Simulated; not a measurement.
# I_S (−1) in a 72-atom cell of CdS (P6_3mc)

Wanted: the geometry of I_S at charge −1 in CdS (P6_3mc), and the states that it brings. We take a cell of 72 host atoms with 1 S taken out and 1 I put in.

Main program and level: unnamed code; plane-wave PAW DFT, r2SCAN; relaxation and single points of a defect supercell at fixed charge in a uniform background.

## Step 1: Set-up

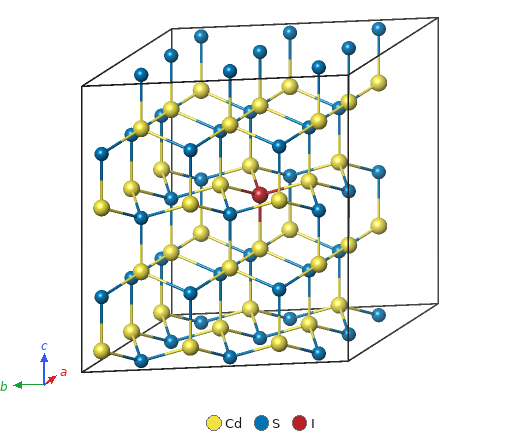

The starting structure, seen from a free direction (cadmium yellow, sulfur blue, iodine red). Some periodic images of atoms are drawn too.

The cell holds 72 atoms: 36 Cd, 35 S and 1 I. Cell: a = 12.492 Å, b = 12.492 Å, c = 13.535 Å, α = 90.0°, β = 90.0°, γ = 120.0°. It derives from CdS (space group P6_3mc). Nearest the centre at fractional (0.556, 0.444, 0.438): I35 at 0.00 Å, Cd30 at 2.54 Å, Cd62 at 2.54 Å, Cd38 at 2.54 Å, Cd33 at 2.55 Å, S32 at 4.15 Å, S28 at 4.15 Å, S64 at 4.15 Å. The cell carries charge −1.

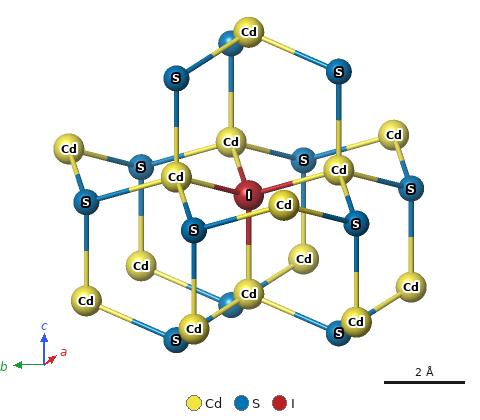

The atoms within 5 Å of the centre.

Coordinates:

```xyz
72
Lattice="12.4917 0.0000 0.0000 -6.2458 10.8181 0.0000 0.0000 0.0000 13.5350" Properties=species:S:1:pos:R:3 pbc="T T T"
Cd    2.0819    1.2020    3.3845
Cd    0.0000    2.4040    0.0007
S     2.0819    1.2020    5.9344
S     0.0000    2.4040    2.5506
Cd    2.0819    1.2020   10.1520
Cd    0.0000    2.4040    6.7682
S     2.0819    1.2020   12.7019
S     0.0000    2.4040    9.3181
Cd    0.0000    4.8080    3.3845
Cd   -2.0819    6.0101    0.0007
S     0.0000    4.8080    5.9344
S    -2.0819    6.0101    2.5506
Cd    0.0000    4.8080   10.1520
Cd   -2.0819    6.0101    6.7682
S     0.0000    4.8080   12.7019
S    -2.0819    6.0101    9.3181
Cd   -2.0819    8.4141    3.3845
Cd   -4.1639    9.6161    0.0007
S    -2.0819    8.4141    5.9344
S    -4.1639    9.6161    2.5506
Cd   -2.0819    8.4141   10.1520
Cd   -4.1639    9.6161    6.7682
S    -2.0819    8.4141   12.7019
S    -4.1639    9.6161    9.3181
Cd    6.2458    1.2020    3.3845
Cd    4.1639    2.4040    0.0007
S     6.2458    1.2020    5.9344
S     4.1639    2.4040    2.5506
Cd    6.2458    1.2020   10.1520
Cd    4.1639    2.4040    6.7682
S     6.2458    1.2020   12.7019
S     4.1639    2.4040    9.3181
Cd    4.1639    4.8080    3.3845
Cd    2.0819    6.0101    0.0007
I     4.1639    4.8080    5.9344
S     2.0819    6.0101    2.5506
Cd    4.1639    4.8080   10.1520
Cd    2.0819    6.0101    6.7682
S     4.1639    4.8080   12.7019
S     2.0819    6.0101    9.3181
Cd    2.0819    8.4141    3.3845
Cd    0.0000    9.6161    0.0007
S     2.0819    8.4141    5.9344
S     0.0000    9.6161    2.5506
Cd    2.0819    8.4141   10.1520
Cd    0.0000    9.6161    6.7682
S     2.0819    8.4141   12.7019
S     0.0000    9.6161    9.3181
Cd   10.4097    1.2020    3.3845
Cd    8.3278    2.4040    0.0007
S    10.4097    1.2020    5.9344
S     8.3278    2.4040    2.5506
Cd   10.4097    1.2020   10.1520
Cd    8.3278    2.4040    6.7682
S    10.4097    1.2020   12.7019
S     8.3278    2.4040    9.3181
Cd    8.3278    4.8080    3.3845
Cd    6.2458    6.0101    0.0007
S     8.3278    4.8080    5.9344
S     6.2458    6.0101    2.5506
Cd    8.3278    4.8080   10.1520
Cd    6.2458    6.0101    6.7682
S     8.3278    4.8080   12.7019
S     6.2458    6.0101    9.3181
Cd    6.2458    8.4141    3.3845
Cd    4.1639    9.6161    0.0007
S     6.2458    8.4141    5.9344
S     4.1639    9.6161    2.5506
Cd    6.2458    8.4141   10.1520
Cd    4.1639    9.6161    6.7682
S     6.2458    8.4141   12.7019
S     4.1639    9.6161    9.3181
```

Known beforehand: the electronic dielectric constant, (6.29, 6.29, 6.38), and the static one, (9.82, 9.82, 10.49), computed on the host (DFPT, PBEsol, on the r2SCAN cell), and a cell off the functional's own equilibrium shifts the ionic part.

The cell's shortest repeat is 12.5 Å.

## Step 2: Relaxation, r2SCAN

Each atom starts 0.05 Å or so off its site in a random direction: a symmetric start keeps its symmetry, and would miss off-centre moves and Jahn–Teller distortions. Forces are taken at one point at (¼, ¼, ¼). The cell holds 1 electron more than the neutral one, with a uniform background that keeps it neutral on the whole.

qm1.relax/input.yaml reads:

```yaml
crystal:
  lattice:
    - [4.16389271, -3.0e-08, 0.0]
    - [-2.08194633, 3.60603688, 0.0]
    - [0.0, 0.0, 6.76750797]
  atoms:
    - { symbol: Cd, position: [0.66666667, 0.33333333, 0.50010522] }
    - { symbol: Cd, position: [0.33333333, 0.66666667, 0.00010522] }
    - { symbol: S, position: [0.66666667, 0.33333333, 0.87689478] }
    - { symbol: S, position: [0.33333333, 0.66666667, 0.37689478] }
  supercell: [3, 3, 2]
  defects: [{ substitution: { at: 34, symbol: I } }]
total_charge: -1
basis:
  ecutwfc: 500
  xc_grid: 2
hamiltonian:
  xc: r2scan
  pseudopotentials: { kind: paw, paw: { folder: soft_1 } }
kpoints:
  mp_grid: { grid: [1, 1, 1], shift: [0.25, 0.25, 0.25] }
scf:
  occupations: { method: fixed }
  max_iter: 60
output:
  forces: true
  charged_corrections: { epsilon: [6.29, 6.29, 6.38], static_epsilon: [9.82, 9.82, 10.49] }
relax:
  f_tol: 0.02
  max_steps: 80
  random_displacement: { amplitude: 0.05, seed: 8709 }
checkpoint:
  write: "../qm1.relax.run"
  compress: false
  write_wavefunctions: true
  write_every: 100000
```

Launch:

```sh
dft run input.yaml --threads 32 --pin off --max-ram 56524MiB --backend cuda --events-out ev --progress --plain --runs-dir out --max-vram 78GiB
```

Numbers of over 12 decimals in the logs are rounded to 6 here.

Output:

```text
[... repeated set-up lines and file paths are left out, and long positions are rounded to six places ...]
Engine: dft, aarch64-unknown-linux-gnu
Pseudopotentials: kind: paw
Pseudopotential: Cd, paw, valence charge 20, recommended cutoff 500 eV (meta_gga), soft_1/Cd.paw
Pseudopotential: S, paw, valence charge 6, recommended cutoff 500 eV (meta_gga), soft_1/S.paw
Pseudopotential: I, paw, valence charge 17, recommended cutoff 500 eV (meta_gga), soft_1/I.paw
Functional definition: r2SCAN
  parameter k0 = 0.174
  parameter k1 = 0.065
  parameter a1 = 4.9479
  exchange = r2scan_x(k0 = k0, k1 = k1, a1 = a1)
  correlation = r2scan_c
[...]
Crystal: 72 atoms, lattice volume = 1829.073 Å³
Basis set: ecut = 500 eV, 46549 PW (Γ), exchange–correlation on 192×192×200 points (8 copies of the dense FFT grid, shifted against one another)
Bands: 569, of which v1, the nominal top of the filled ones, is band 474 counted from 1 (473 counted from 0)
Symmetry: 1 space group operations
k-points: 1
Non-local potential: Cd, projectors of the file, l = 0: 3, l = 1: 2, l = 2: 2, l = 3: 1
Non-local potential: S, projectors of the file, l = 0: 2, l = 1: 2, l = 2: 1
Non-local potential: I, projectors of the file, l = 0: 2, l = 1: 2, l = 2: 2, l = 3: 1
PAW form: soft (Blöchl's): semilocal exchange-correlation on the pseudo side does not see the compensation charge
PAW frozen core: Cd, regenerated for the run's functional (the file was generated under x = pbe(κ = 0.804, μ = 0.219515), c = pbe(β = 0.066725))
PAW frozen core: S, regenerated for the run's functional (the file was generated under x = pbe(κ = 0.804, μ = 0.219515), c = pbe(β = 0.066725))
PAW frozen core: I, regenerated for the run's functional (the file was generated under x = pbe(κ = 0.804, μ = 0.219515), c = pbe(β = 0.066725))
PAW one-centre angular grid: Cd, 590 points (default); XC on 160 Gauss nodes
PAW one-centre angular grid: S, 302 points (default); XC on 160 Gauss nodes
PAW one-centre angular grid: I, 590 points (default); XC on 160 Gauss nodes
Initial density: superposition of atomic densities (chi_scale 0.1, normalization cell, long waves kept (reshape's long-wave potential 0.22 eV rms))
Initial wavefunctions: pseudopotential atomic-orbital guess
[...]
Functional: x = r2scan, c = r2scan; τ floored in thin density (d = 2e-4 eV/Å³)
SCF iter   1: F=—  HF=-336938.270561 eV  |F-HF|=—  |Δ(HF+E_count)|=         —  Δρ=3.16e-2  dr2=3.17e1  dr2_τ=6.28e-1  ethr=3.10e-3  ⟨swp⟩=6.0  Hψ=1636  notcnv=0  defer=93
preconditioner: auto → Resta (q_TF=auto, 2.445 Å⁻¹)  ε∞=4.3  [insulator: Δε(μ)=0.538 eV  Ē_g=12.213 eV  n_scr=442 (ndim 8)  ℏωp=22.1 eV  f_vac=0.079  ε∞_Penn≈4.3]
SCF iter   2: F=—  HF=-336933.726528 eV  |F-HF|=—  |Δ(HF+E_count)|=    4.54e0  Δρ=1.61e-2  dr2=6.68e0  dr2_τ=2.88e-1  ethr=3.10e-3  ⟨swp⟩=3.0  Hψ=974  notcnv=0  defer=92
[...]
SCF iter   8: F=-336933.633403 eV  HF=-336933.633408 eV  |F-HF|=4.54e-6  |Δ(HF+E_count)|=   1.14e-5  Δρ=1.81e-5  dr2=6.97e-6  dr2_τ=3.36e-7  ethr=1.05e-9  ⟨swp⟩=6.0  Hψ=2137  notcnv=0
SCF 1 converged in 8 iterations: F = -336933.633403 eV  dr2 = 6.97e-6
  greatest PAW one-centre occupation: 1.002 electrons in one spin orbital (limit 2), on the Cd atom at site 61 (counted from 0), in its partial waves of l = 0
relax step   1: F+E_penalty+E_count = -336933.63340332 eV  Δ(F+E_penalty+E_count) = +0.000e0 eV  max|allowed force component| = 3.274e0 eV/Å  Δτ_max = 0.0000 Å  (8 SCF iters, dr2 threshold 1.00e-5 eV, accepted)
[...]
iter 1 solved again at ethr=3.94e-5 eV; its pass at ethr=3.10e-3 eV (dr2=3.74e-1 eV) is discarded
SCF iter   1: F=—  HF=-336932.416454 eV  |F-HF|=—  |Δ(HF+E_count)|=         —  Δρ=5.56e-3  dr2=3.96e-1  dr2_τ=1.43e1  ethr=3.94e-5  ⟨swp⟩=2.0  Hψ=2357  notcnv=0  defer=93
SCF iter   2: F=—  HF=-336935.470175 eV  |F-HF|=—  |Δ(HF+E_count)|=    3.05e0  Δρ=2.08e-3  dr2=4.43e-2  dr2_τ=9.97e-3  ethr=3.94e-5  ⟨swp⟩=6.0  Hψ=1290  notcnv=0  defer=93
[...]
SCF iter   6: F=-336935.489057 eV  HF=-336935.489057 eV  |F-HF|=3.40e-7  |Δ(HF+E_count)|=   3.43e-5  Δρ=2.53e-5  dr2=1.42e-5  dr2_τ=4.99e-7  ethr=1.05e-8  ⟨swp⟩=3.0  Hψ=2243  notcnv=0
SCF 2 converged in 6 iterations: F = -336935.489057 eV  dr2 = 1.42e-5
[...]
SCF 3 converged in 6 iterations: F = -336936.199371 eV  dr2 = 2.45e-5
[...]
SCF 4 converged in 7 iterations: F = -336936.245837 eV  dr2 = 5.36e-7
[...]
SCF 5 converged in 8 iterations: F = -336936.249877 eV  dr2 = 1.61e-8
[...]
SCF 6 converged in 7 iterations: F = -336936.250917 eV  dr2 = 1.96e-8
[...]
SCF 7 converged in 6 iterations: F = -336936.250993 eV  dr2 = 7.04e-8
[...]
SCF 8 converged in 6 iterations: F = -336936.251127 eV  dr2 = 5.79e-8
[...]
SCF 9 converged in 2 iterations: F = -336936.251127 eV  dr2 = 1.53e-8
[...]
- { symbol: S, position: [0.110921, 0.556230, 0.687580] }
    - { symbol: Cd, position: [0.222447, 0.778150, 0.251048] }
    - { symbol: Cd, position: [0.111938, 0.888476, 0.000808] }
    - { symbol: S, position: [0.222578, 0.778043, 0.439181] }
    - { symbol: S, position: [0.111458, 0.888680, 0.188714] }
    - { symbol: Cd, position: [0.222035, 0.778073, 0.749487] }
    - { symbol: Cd, position: [0.111329, 0.889788, 0.499404] }
    - { symbol: S, position: [0.222280, 0.777852, 0.937596] }
    - { symbol: S, position: [0.111042, 0.889373, 0.687693] }
    - { symbol: Cd, position: [0.556357, 0.110453, 0.248317] }
    - { symbol: Cd, position: [0.442747, 0.219325, -0.003872] }
    - { symbol: S, position: [0.558493, 0.110432, 0.437123] }
    - { symbol: S, position: [0.441626, 0.217292, 0.185479] }
    - { symbol: Cd, position: [0.556585, 0.109270, 0.752341] }
    - { symbol: Cd, position: [0.427788, 0.188694, 0.511646] }
    - { symbol: S, position: [0.556518, 0.110124, 0.939639] }
    - { symbol: S, position: [0.443002, 0.220617, 0.694626] }
    - { symbol: Cd, position: [0.556181, 0.444681, 0.214224] }
    - { symbol: Cd, position: [0.442856, 0.557569, -0.003777] }
    - { symbol: I, position: [0.556640, 0.445380, 0.436523] }
    - { symbol: S, position: [0.441992, 0.558451, 0.185619] }
    - { symbol: Cd, position: [0.555308, 0.444756, 0.752051] }
    - { symbol: Cd, position: [0.426630, 0.573557, 0.511216] }
    - { symbol: S, position: [0.555521, 0.444487, 0.941140] }
    - { symbol: S, position: [0.442970, 0.556611, 0.694088] }
    - { symbol: Cd, position: [0.556578, 0.779754, 0.248248] }
    - { symbol: Cd, position: [0.442937, 0.888467, 0.000710] }
    - { symbol: S, position: [0.558574, 0.782002, 0.437011] }
    - { symbol: S, position: [0.443295, 0.888660, 0.188661] }
    - { symbol: Cd, position: [0.556207, 0.780984, 0.752175] }
    - { symbol: Cd, position: [0.444828, 0.889607, 0.499574] }
    - { symbol: S, position: [0.556486, 0.779866, 0.939520] }
    - { symbol: S, position: [0.443755, 0.889196, 0.687731] }
    - { symbol: Cd, position: [0.888925, 0.111413, 0.250999] }
    - { symbol: Cd, position: [0.778197, 0.221907, 0.000826] }
    - { symbol: S, position: [0.889091, 0.111193, 0.439094] }
    - { symbol: S, position: [0.777833, 0.222114, 0.188847] }
    - { symbol: Cd, position: [0.888647, 0.111279, 0.750768] }
    - { symbol: Cd, position: [0.778956, 0.221749, 0.502687] }
    - { symbol: S, position: [0.888818, 0.111187, 0.938712] }
    - { symbol: S, position: [0.777452, 0.222663, 0.689860] }
    - { symbol: Cd, position: [0.889769, 0.443951, 0.247956] }
    - { symbol: Cd, position: [0.781083, 0.557656, -0.004696] }
    - { symbol: S, position: [0.890528, 0.441914, 0.436745] }
    - { symbol: S, position: [0.783329, 0.558874, 0.184744] }
    - { symbol: Cd, position: [0.891137, 0.443723, 0.752453] }
    - { symbol: Cd, position: [0.814279, 0.573735, 0.512181] }
    - { symbol: S, position: [0.890118, 0.443454, 0.939726] }
    - { symbol: S, position: [0.779220, 0.556712, 0.694687] }
    - { symbol: Cd, position: [0.889750, 0.779790, 0.248156] }
    - { symbol: Cd, position: [0.778175, 0.890331, 0.000700] }
    - { symbol: S, position: [0.890216, 0.781555, 0.436872] }
    - { symbol: S, position: [0.777986, 0.890060, 0.188732] }
    - { symbol: Cd, position: [0.891065, 0.781341, 0.752264] }
    - { symbol: Cd, position: [0.778963, 0.890971, 0.502733] }
    - { symbol: S, position: [0.890237, 0.780272, 0.939556] }
    - { symbol: S, position: [0.777262, 0.889080, 0.689910] }
```

Elapsed: 12 s, on 1 × NVIDIA GB200 with 32 threads of Arm Neoverse V2, shared host; peak memory 2.9 GiB; 36 s of CPU time.

The steps of the relaxation:

```csv
step,energy less that of the first step (eV),largest force component (eV/Å)
1,0.0000,3.2736
2,-1.8557,1.1905
3,-2.5660,0.2708
4,-2.6124,0.0776
5,-2.6165,0.0341
6,-2.6175,0.0259
7,-2.6176,0.0250
8,-2.6177,0.0052
```

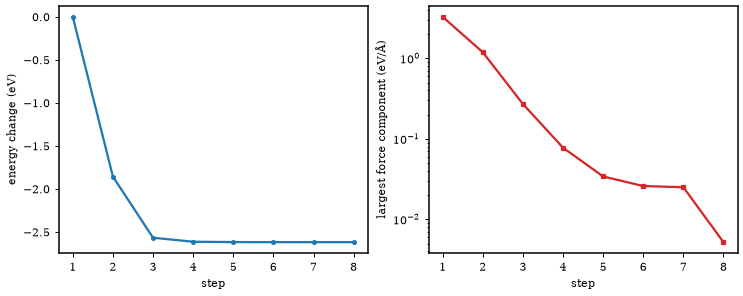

Energy and largest force along the relaxation.

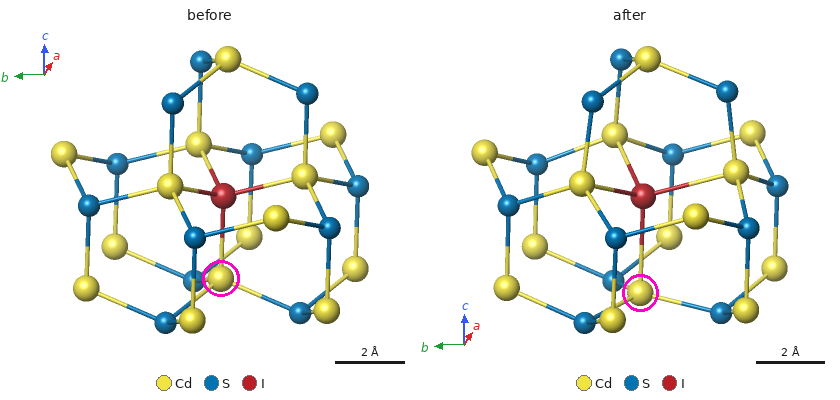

Before and after: the atoms that start within 5 Å of the centre. Cd33, which moves most, is ringed if it is among them.

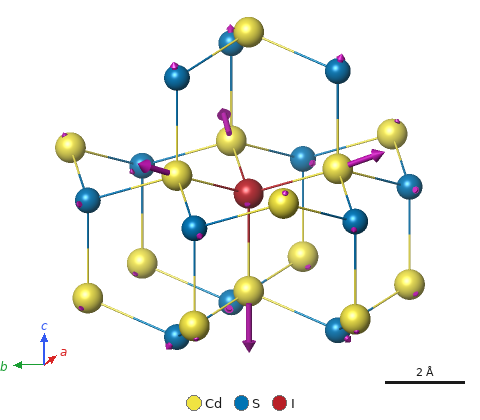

Displacements in the relaxation from the typed sites near the centre, exaggerated, the mean shift taken out; the longest in the cell stands for 0.49 Å.

The atoms that moved most (Å, from the sites as typed, ahead of the random displacement, the mean shift of all atoms taken out):

```csv
atom,dx,dy,dz,length
Cd33,0.008,-0.001,-0.488,0.488
Cd62,0.344,0.193,0.161,0.426
Cd38,-0.333,0.191,0.148,0.412
Cd30,0.003,-0.366,0.154,0.397
S32,-0.006,-0.021,0.081,0.083
S64,0.012,0.009,0.081,0.083
S60,0.050,0.032,-0.053,0.080
S40,-0.023,0.008,0.073,0.077
```

The largest force component ends at 0.0052 eV/Å, within the tolerance of 0.02 eV/Å. The energy fell by 2.62 eV, counted from the randomly displaced start.

Neighbours of I35 at the end:

| atom | distance (Å) |
| --- | --- |
| Cd30 | 2.957 |
| Cd62 | 2.969 |
| Cd38 | 2.970 |
| Cd33 | 3.009 |
| S67 | 4.183 |
| S59 | 4.193 |
| S43 | 4.193 |
| S36 | 4.195 |
| S27 | 4.196 |
| S3 | 4.197 |
| S60 | 4.198 |
| S28 | 4.199 |
| S11 | 4.202 |
| S64 | 4.244 |
| S40 | 4.251 |

(Part 1 of 2 ends here.)

[Logs are printed without paths, hosts, clocks, repeated set-up lines and the standing remarks that a program may print on its own settings, such as how far it seeks lower states.]

[Hosts, paths, dates, database ids (printed as entryN), source tags and the programs' standing remarks are cut or masked in the printed files.]

[A defect's name tells the site on which it was built; relaxed atoms can leave that site.]

[For some hosts the program warned that the k-mesh of the response run may be too coarse for force constants and the static dielectric constant; such warnings are not shown here.]
